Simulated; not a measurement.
Molecular dynamics of C2H6OSi2 (part 1 of 2)

System: C2H6OSi2.
Method: RKS BLYP-d4/def2-SVP.

The geometry comes from this level: PBE0-D4/def2-TZVP. Figures and captions count atoms from 1; the log counts them from 0 in places.

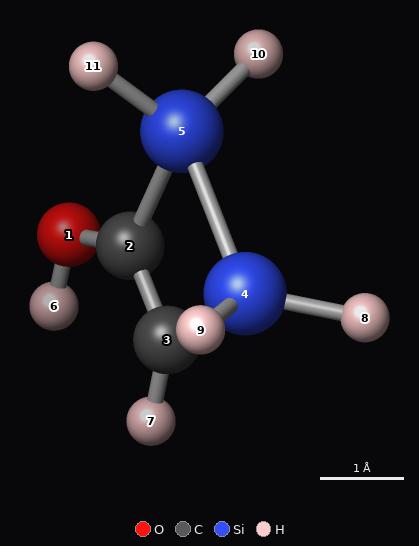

The input geometry (ball-and-stick view, seen at a tilt; atoms are numbered from 1 in the order of the input). Bond lengths as drawn: C–C 1.35 Å, C–H 1.09 Å, C–O 1.34 Å, C–Si 1.86 to 1.89 Å, H–O 0.97 Å, H–Si 1.49 Å and Si–Si 2.32 Å.

## The input
```yaml
crystal:
  periodic: [false, false, false]
  atoms:
    - {symbol: O, position_ang: [0.728317, 2.133202, -0.513838]}
    - {symbol: C, position_ang: [0.303933, 0.901470, -0.182763]}
    - {symbol: C, position_ang: [-0.112801, 0.466016, 1.030439]}
    - {symbol: Si, position_ang: [-0.544430, -1.322920, 0.752072]}
    - {symbol: Si, position_ang: [0.167880, -0.591630, -1.336487]}
    - {symbol: H, position_ang: [0.699107, 2.705911, 0.263239]}
    - {symbol: H, position_ang: [-0.150995, 1.101154, 1.916001]}
    - {symbol: H, position_ang: [-1.975612, -1.682497, 0.951240]}
    - {symbol: H, position_ang: [0.279799, -2.312082, 1.500037]}
    - {symbol: H, position_ang: [-0.796831, -0.411809, -2.455125]}
    - {symbol: H, position_ang: [1.466935, -1.043715, -1.904315]}
basis:
  gaussian: {orbitals: def2-SVP}
hamiltonian: {xc: {name: BLYP}, dispersion: d4}
md: {timestep: 0.5 fs, n_steps: 20, ensemble: nve, temperature: 700, initial_velocities: maxwell_boltzmann, seed: 308}
```

Run as:
```bash
dft run in.yaml --threads 4 --pin off --events-out ev --progress --plain --max-ram 10444MiB
```

## Log
```
Functional definition: BLYP
  name "BLYP"
  cite "Becke, Phys. Rev. A 38, 3098 (1988) doi:10.1103/PhysRevA.38.3098"
  cite "Lee, Yang & Parr, Phys. Rev. B 37, 785 (1988) doi:10.1103/PhysRevB.37.785"
  parameter beta = 0.0042
  parameter a = 0.04918
  parameter b = 0.132
  parameter c = 0.2533
  parameter d = 0.349
  exchange = b88_x(beta = beta)
  correlation = lyp_c(a = a, b = b, c = c, d = d)
1199 factors; their error is unknown
mean field evaluation 1: about -19953.6629 eV, gradient 6.1e1 eV
mean field evaluation 2: about -19929.3309 eV, gradient 1.1e2 eV
mean field evaluation 4: about -19962.7850 eV, gradient 7.1e0 eV
mean field evaluation 8: about -19962.9204 eV, gradient 9.3e-2 eV
mean field evaluation 16: about -19962.8206 eV, gradient 8.2e-5 eV
mean field -19962.82063596 eV, -733.6201270855 hartree, gradient 9.6e-6 eV, S^2 0.000000; 0 other end points of the search recorded, 0 dependent functions left out
the calculation of the forces begins
reference -19962.82100628 eV, -733.6201406949 hartree; 27, 27 occupied and 81, 81 virtual orbitals, 1199 factors
md step     0: t =     0.00 fs  T =   700.0 K  F+E_penalty+E_count = -19963.43208800 eV  E_kin = 0.814338 eV  conserved = -19962.61775000 eV  (29 SCF iters)
these checks for a lower state are left out or cut short: starts, cluster_reference, orbital_swaps, neighbouring_geometries, increment
1199 factors; their error is unknown
mean field -19962.82957615 eV, -733.6204556316 hartree, gradient 2.3e-5 eV, S^2 0.000000; 0 other end points of the search recorded, 0 dependent functions left out
[... from here on the field's lines of each further geometry are left out, up to the last ...]
md step     1: t =     0.50 fs  T =   707.4 K  F+E_penalty+E_count = -19963.44087514 eV  E_kin = 0.822968 eV  conserved = -19962.61790667 eV  (32 SCF iters, 3 dispersion substeps)
md step     2: t =     1.00 fs  T =   699.6 K  F+E_penalty+E_count = -19963.43181052 eV  E_kin = 0.813916 eV  conserved = -19962.61789453 eV  (32 SCF iters, 3 dispersion substeps)
md step     3: t =     1.50 fs  T =   676.7 K  F+E_penalty+E_count = -19963.40494059 eV  E_kin = 0.787225 eV  conserved = -19962.61771566 eV  (32 SCF iters, 3 dispersion substeps)
md step     4: t =     2.00 fs  T =   640.9 K  F+E_penalty+E_count = -19963.36294140 eV  E_kin = 0.745531 eV  conserved = -19962.61741085 eV  (31 SCF iters, 3 dispersion substeps)
md step     5: t =     2.50 fs  T =   596.1 K  F+E_penalty+E_count = -19963.31052275 eV  E_kin = 0.693480 eV  conserved = -19962.61704293 eV  (32 SCF iters, 3 dispersion substeps)
md step     6: t =     3.00 fs  T =   547.4 K  F+E_penalty+E_count = -19963.25346387 eV  E_kin = 0.636787 eV  conserved = -19962.61667669 eV  (33 SCF iters, 3 dispersion substeps)
md step     7: t =     3.50 fs  T =   499.6 K  F+E_penalty+E_count = -19963.19755092 eV  E_kin = 0.581179 eV  conserved = -19962.61637155 eV  (33 SCF iters, 3 dispersion substeps)
md step     8: t =     4.00 fs  T =   456.8 K  F+E_penalty+E_count = -19963.14762950 eV  E_kin = 0.531461 eV  conserved = -19962.61616845 eV  (33 SCF iters, 3 dispersion substeps)
md step     9: t =     4.50 fs  T =   421.9 K  F+E_penalty+E_count = -19963.10693910 eV  E_kin = 0.490852 eV  conserved = -19962.61608690 eV  (33 SCF iters, 3 dispersion substeps)
md step    10: t =     5.00 fs  T =   396.0 K  F+E_penalty+E_count = -19963.07679283 eV  E_kin = 0.460669 eV  conserved = -19962.61612412 eV  (33 SCF iters, 3 dispersion substeps)
md step    11: t =     5.50 fs  T =   378.5 K  F+E_penalty+E_count = -19963.05662307 eV  E_kin = 0.440367 eV  conserved = -19962.61625631 eV  (33 SCF iters, 3 dispersion substeps)
md step    12: t =     6.00 fs  T =   367.9 K  F+E_penalty+E_count = -19963.04437900 eV  E_kin = 0.427939 eV  conserved = -19962.61643959 eV  (32 SCF iters, 3 dispersion substeps)
md step    13: t =     6.50 fs  T =   361.6 K  F+E_penalty+E_count = -19963.03722746 eV  E_kin = 0.420608 eV  conserved = -19962.61661990 eV  (33 SCF iters, 3 dispersion substeps)
md step    14: t =     7.00 fs  T =   357.3 K  F+E_penalty+E_count = -19963.03240920 eV  E_kin = 0.415661 eV  conserved = -19962.61674804 eV  (33 SCF iters, 3 dispersion substeps)
md step    15: t =     7.50 fs  T =   353.5 K  F+E_penalty+E_count = -19963.02799664 eV  E_kin = 0.411195 eV  conserved = -19962.61680172 eV  (33 SCF iters, 3 dispersion substeps)
md step    16: t =     8.00 fs  T =   349.4 K  F+E_penalty+E_count = -19963.02322440 eV  E_kin = 0.406423 eV  conserved = -19962.61680110 eV  (33 SCF iters, 3 dispersion substeps)
md step    17: t =     8.50 fs  T =   345.0 K  F+E_penalty+E_count = -19963.01817277 eV  E_kin = 0.401371 eV  conserved = -19962.61680140 eV  (30 SCF iters, 3 dispersion substeps)
md step    18: t =     9.00 fs  T =   340.5 K  F+E_penalty+E_count = -19963.01292607 eV  E_kin = 0.396067 eV  conserved = -19962.61685954 eV  (33 SCF iters, 3 dispersion substeps)
md step    19: t =     9.50 fs  T =   335.0 K  F+E_penalty+E_count = -19963.00672946 eV  E_kin = 0.389744 eV  conserved = -19962.61698588 eV  (33 SCF iters, 3 dispersion substeps)
the calculation of the forces begins
reference -19962.38029835 eV, -733.6039449771 hartree; 27, 27 occupied and 81, 81 virtual orbitals, 1199 factors
1199 factors; their error is unknown
mean field evaluation 192: about -19962.3798 eV, gradient 2.2e-1 eV
mean field -19962.37993674 eV, -733.6039316881 hartree, gradient 1.1e-5 eV, S^2 0.000000; 1 other end points of the search recorded, 0 dependent functions left out
the calculation of the forces begins
reference -19962.38029835 eV, -733.6039449771 hartree; 27, 27 occupied and 81, 81 virtual orbitals, 1199 factors
md step    20: t =    10.00 fs  T =   327.2 K  F+E_penalty+E_count = -19962.99782459 eV  E_kin = 0.380697 eV  conserved = -19962.61712805 eV  (30 SCF iters, 3 dispersion substeps)
```

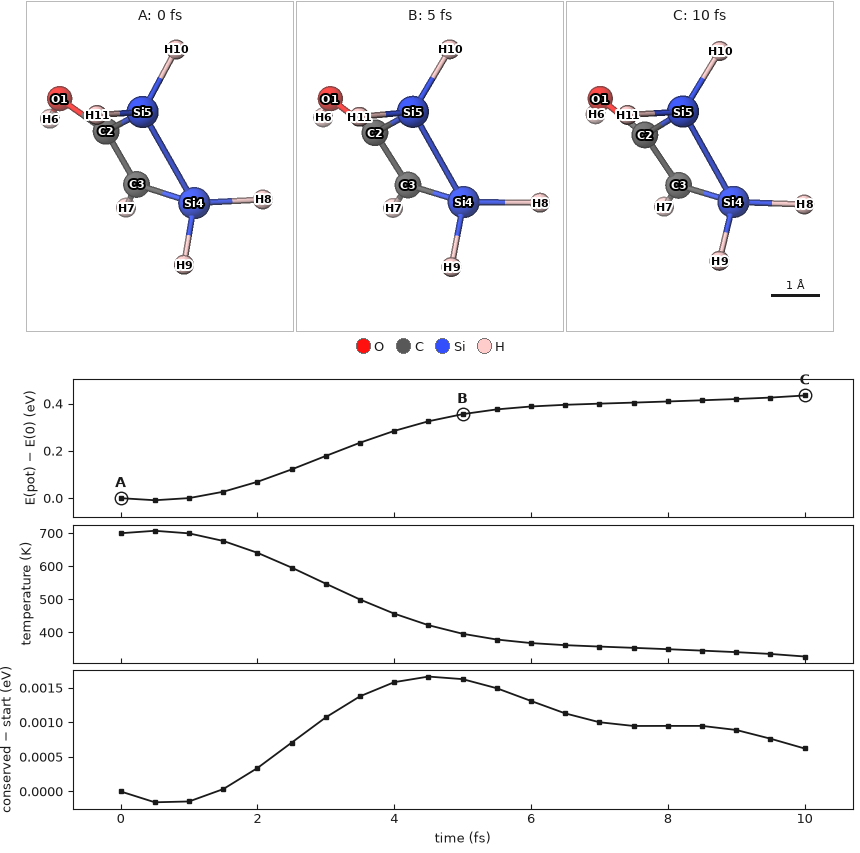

Frames of the molecular dynamics (ball-and-stick, seen at a tilt) above the curves, on which the letters mark them. The trajectory kept here has 21 frames over 10 fs. The temperature starts at 700 K, ranges from 327 to 707 K and averages 356 K over the second half. The potential energy ends 0.434 eV above its first value. The conserved quantity stays within 0.0018 eV. After an unweighted best fit of the last frame on the first, the root-mean-square displacement is 0.17 Å, and H10 has moved furthest (0.28 Å).

```
Total energy: -19962.99818620 eV, -733.6266519367 hartree
Atom 0 at     0.742919     2.073193    -0.554490 Å, force     0.556493     0.174631    -0.311936 eV/Å
Atom 1 at     0.367066     0.844887    -0.145590 Å, force    -1.562969     0.627917     1.306476 eV/Å
Atom 2 at    -0.189510     0.523172     1.103526 Å, force     0.808510    -1.006922    -2.115182 eV/Å
Atom 3 at    -0.533363    -1.305879     0.728049 Å, force     0.109796    -0.408405     0.712849 eV/Å
Atom 4 at     0.153634    -0.582163    -1.337281 Å, force     0.323860     0.044130    -0.216704 eV/Å
Atom 5 at     0.571433     2.682455     0.180322 Å, force     0.060773     0.560753     0.373222 eV/Å
Atom 6 at    -0.157509     1.202155     1.938981 Å, force    -0.286626     0.478956     0.835518 eV/Å
Atom 7 at    -1.829492    -2.024342     0.861324 Å, force    -0.544272     0.318252     0.044455 eV/Å
Atom 8 at     0.362468    -2.267500     1.401973 Å, force     0.477274    -0.252654     0.280579 eV/Å
Atom 9 at    -0.969323    -0.231510    -2.274101 Å, force     0.345117    -0.159561    -0.369404 eV/Å
Atom 10 at     1.563394    -0.797211    -1.814560 Å, force    -0.287955    -0.377096    -0.539873 eV/Å
Dipole moment:    -0.023355     0.267548     0.075934 e Å
```

## Trajectory as extended XYZ (Å, eV, eV/Å), 19 of the 21 frames kept, from step=0 to step=20
```
11
Properties=species:S:1:pos:R:3:forces:R:3 step=0 time_fs=0.0 energy=-19963.43209 temperature=700.0
O     0.7283    2.1332   -0.5138    0.2614   0.1582  -0.8932
C     0.3039    0.9015   -0.1828    0.1825   0.2221  -0.4949
C    -0.1128    0.4660    1.0304   -0.2351  -0.2707   0.6553
Si   -0.5444   -1.3229    0.7521   -0.1341  -0.3525   0.1466
Si    0.1679   -0.5916   -1.3365    0.0282  -0.1978  -0.3428
H     0.6991    2.7059    0.2632   -0.0255   0.4637   0.6367
H    -0.1510    1.1012    1.9160   -0.0223   0.3163   0.4547
H    -1.9756   -1.6825    0.9512   -0.2492  -0.0836   0.0222
H     0.2798   -2.3121    1.5000    0.1385  -0.1918   0.1165
H    -0.7968   -0.4118   -2.4551   -0.1626   0.0212  -0.1969
H     1.4669   -1.0437   -1.9043    0.2181  -0.0851  -0.1042
11
Properties=species:S:1:pos:R:3:forces:R:3 step=1 time_fs=0.5 energy=-19963.44088 temperature=707.4
O     0.7284    2.1288   -0.5157    0.3115   0.3114  -0.7860
C     0.3087    0.8987   -0.1825    0.0207   0.1525  -0.2746
C    -0.1173    0.4681    1.0339   -0.1566  -0.0431   0.7176
Si   -0.5435   -1.3208    0.7500   -0.2484  -0.6572   0.3740
Si    0.1670   -0.5910   -1.3360    0.0600  -0.1925  -0.3891
H     0.6910    2.7051    0.2620   -0.0180   0.3909   0.5189
H    -0.1477    1.1142    1.9241   -0.0368   0.1101   0.1907
H    -1.9851   -1.7109    0.9494    0.0277   0.0249  -0.0175
H     0.2924   -2.3214    1.5033   -0.0073  -0.0004  -0.0214
H    -0.8124   -0.3997   -2.4440   -0.0914  -0.0041  -0.1835
H     1.4786   -1.0280   -1.8944    0.1387  -0.0926  -0.1291
11
Properties=species:S:1:pos:R:3:forces:R:3 step=2 time_fs=1.0 energy=-19963.43181 temperature=699.6
O     0.7285    2.1244   -0.5176    0.3541   0.5091  -0.6189
C     0.3134    0.8959   -0.1824   -0.1434   0.0875  -0.0443
C    -0.1219    0.4702    1.0376   -0.0697   0.1832   0.7660
Si   -0.5425   -1.3187    0.7479   -0.3538  -0.9489   0.5864
Si    0.1661   -0.5905   -1.3356    0.0934  -0.1886  -0.4462
H     0.6829    2.7053    0.2619   -0.0049   0.2700   0.3400
H    -0.1445    1.1275    1.9326   -0.0547  -0.0964  -0.0692
H    -1.9945   -1.7392    0.9475    0.2844   0.1359  -0.0539
H     0.3049   -2.3307    1.5065   -0.1427   0.1764  -0.1475
H    -0.8281   -0.3877   -2.4332   -0.0132  -0.0303  -0.1628
H     1.4906   -1.0126   -1.8848    0.0505  -0.0979  -0.1498
11
Properties=species:S:1:pos:R:3:forces:R:3 step=3 time_fs=1.5 energy=-19963.40494 temperature=676.7
O     0.7287    2.1201   -0.5196    0.3884   0.7307  -0.4175
C     0.3181    0.8932   -0.1822   -0.3075   0.0284   0.1905
C    -0.1265    0.4723    1.0414    0.0243   0.3913   0.7839
Si   -0.5416   -1.3167    0.7459   -0.4457  -1.2177   0.7791
Si    0.1652   -0.5899   -1.3352    0.1274  -0.1850  -0.5098
H     0.6748    2.7061    0.2627    0.0142   0.1207   0.1266
H    -0.1414    1.1405    1.9409   -0.0758  -0.2878  -0.3043
H    -2.0032   -1.7672    0.9455    0.5120   0.2454  -0.0858
H     0.3172   -2.3396    1.5094   -0.2631   0.3334  -0.2581
H    -0.8439   -0.3757   -2.4229    0.0693  -0.0571  -0.1372
H     1.5027   -0.9973   -1.8756   -0.0433  -0.1024  -0.1674
11
Properties=species:S:1:pos:R:3:forces:R:3 step=4 time_fs=2.0 energy=-19963.36294 temperature=640.9
O     0.7289    2.1159   -0.5217    0.4147   0.9538  -0.2088
C     0.3227    0.8905   -0.1820   -0.4698  -0.0238   0.4242
C    -0.1310    0.4745    1.0454    0.1231   0.5688   0.7615
Si   -0.5407   -1.3148    0.7440   -0.5214  -1.4571   0.9495
Si    0.1643   -0.5894   -1.3348    0.1611  -0.1806  -0.5756
H     0.6667    2.7072    0.2638    0.0381  -0.0355  -0.0934
H    -0.1384    1.1529    1.9485   -0.0997  -0.4530  -0.5004
H    -2.0107   -1.7945    0.9433    0.7055   0.3501  -0.1128
H     0.3287   -2.3477    1.5116   -0.3661   0.4681  -0.3516
H    -0.8596   -0.3638   -2.4129    0.1536  -0.0839  -0.1095
H     1.5147   -0.9823   -1.8667   -0.1391  -0.1069  -0.1831
```

The run behind this (11 atoms in its input) took 16 s of wall time on 4 threads of Intel Xeon Platinum 8488C. The host was shared, and the program was a development build.
